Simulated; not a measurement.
## Electronic structure of Pt12CO (slab) in real space

Input file:

```
crystal:
  lattice:
    - [5.5555401168, 0.0, 0.0]
    - [-2.7777700584, 4.8112388729, 0.0]
    - [0.0, 0.0, 23.3730113118]
  atoms:
    - { symbol: Pt, position: [0.3333333333, 0.1666666667, 0.1711375546] }
    - { symbol: Pt, position: [0.3333333333, 0.6666666667, 0.1711375546] }
    - { symbol: Pt, position: [0.8333333333, 0.1666666667, 0.1711375546] }
    - { symbol: Pt, position: [0.8333333333, 0.6666666667, 0.1711375546] }
    - { symbol: Pt, position: [0.1666666667, 0.3333333333, 0.2700330516] }
    - { symbol: Pt, position: [0.1666666667, 0.8333333333, 0.2700330516] }
    - { symbol: Pt, position: [0.6666666667, 0.3333333333, 0.2700330516] }
    - { symbol: Pt, position: [0.6666666667, 0.8333333333, 0.2700330516] }
    - { symbol: Pt, position: [0.0, 0.0, 0.3689302673] }
    - { symbol: Pt, position: [0.0, 0.5, 0.3689302673] }
    - { symbol: Pt, position: [0.5, 0.0, 0.3689302673] }
    - { symbol: Pt, position: [0.5, 0.5, 0.3689302673] }
    - { symbol: O, position: [0.3333333333, 0.1666666667, 0.4972834333] }
    - { symbol: C, position: [0.3333333333, 0.1666666667, 0.5464854803] }
basis:
  ecutwfc: 420
kpoints:
  mp_grid: { grid: [6, 6, 1] }
hamiltonian:
  xc: pbe
  pseudopotentials: { kind: paw, paw: { folder: soft_1 } }
  dispersion: d3bj
scf:
  occupations: { method: gaussian, width: 0.1 }
output:
  forces: true
  eigenvalues: true
  write_density: true
  write_potential: true
  elf: true
  volumetric_format: npy
efield:
  axis: 3
  dipole_correction: true
  ramp_width: 0.04
```

Command:

```sh
dft run input.yaml --threads 4 --pin off --max-ram 12288MiB --backend cpu --events-out ev --progress --plain --runs-dir out
```

A point of a scan over the structure, not its minimum; not relaxed (largest force 1.6 eV/Å); PAW files of the earlier set (soft_1).

All numbers below come from DFT PBE+D3(BJ), scalar-relativistic, plane waves, PAW.

Core electrons are frozen (PAW), and the valence fields are smoothed inside the atomic spheres.

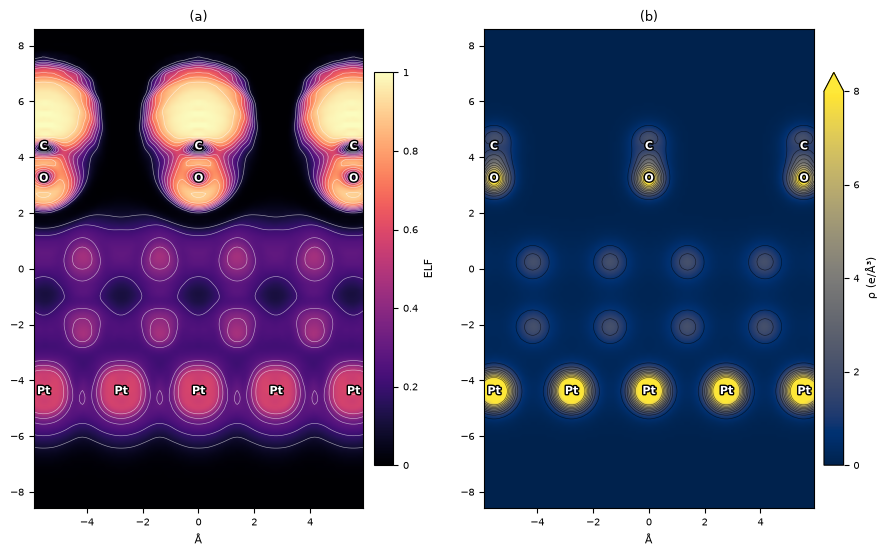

Figure 1. (a) ELF; (b) valence pseudo-density on the (11̄0) plane of the calculation cell, a cut from vacuum to vacuum.

Interpret the plot.

Atoms in the plane: Pt, O and C. Atoms just off the plane (Pt, 0.8 Å away) can leave unmarked features too. C–O (1.15 Å): the density is about 3.9 e/Å³ at the midpoint; the ELF peaks at about 0.85 between the atoms. Pt–Pt (2.78 Å): the density is about 0.38 e/Å³ at the midpoint; the ELF is about 0.30 at the midpoint (no localised pair shows between them). The density dies away to nearly zero in the vacuum. The ELF also peaks beside O, away from the bonds: lone-pair regions. The features right at Pt lie inside the PAW spheres, where the map follows smoothed inner orbitals and isn't to be read closely.

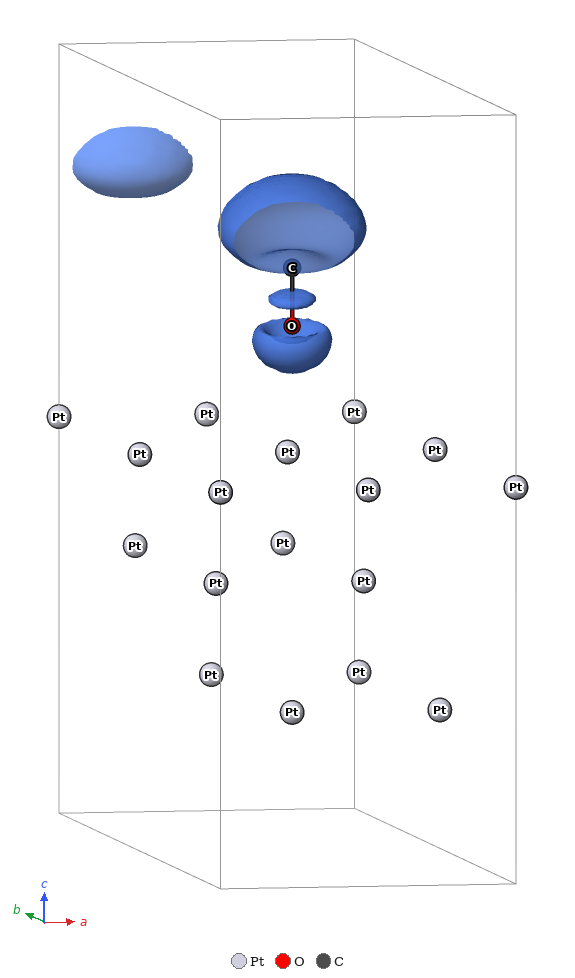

Figure 2. Isosurface of the electron localisation function at 0.8 (blue), seen at an oblique angle. Core shells and regions of very low density are left out. Sticks mark near contacts.

Where are the electrons localised?

The ELF exceeds this value in one region between bonded C–O atoms, one lobe on C, pointing away from the bonds (lone pairs) and one lobe on O, pointing away from the bonds (lone pairs, which may merge into one lobe), counted in one cell of 14 atoms. Counts are for one cell; the picture repeats the cell along the surface.

Metal or insulator at this level of theory?

It is metallic or semimetallic at this level of theory: no gap opens.

Cost: the PBE+D3(BJ) single point behind this (14 atoms in its input) took 28 s of wall time on 4 threads of Arm Neoverse V1, with a peak memory of 1.9 GiB. The host was shared, so the time is rough. The program was a development build.
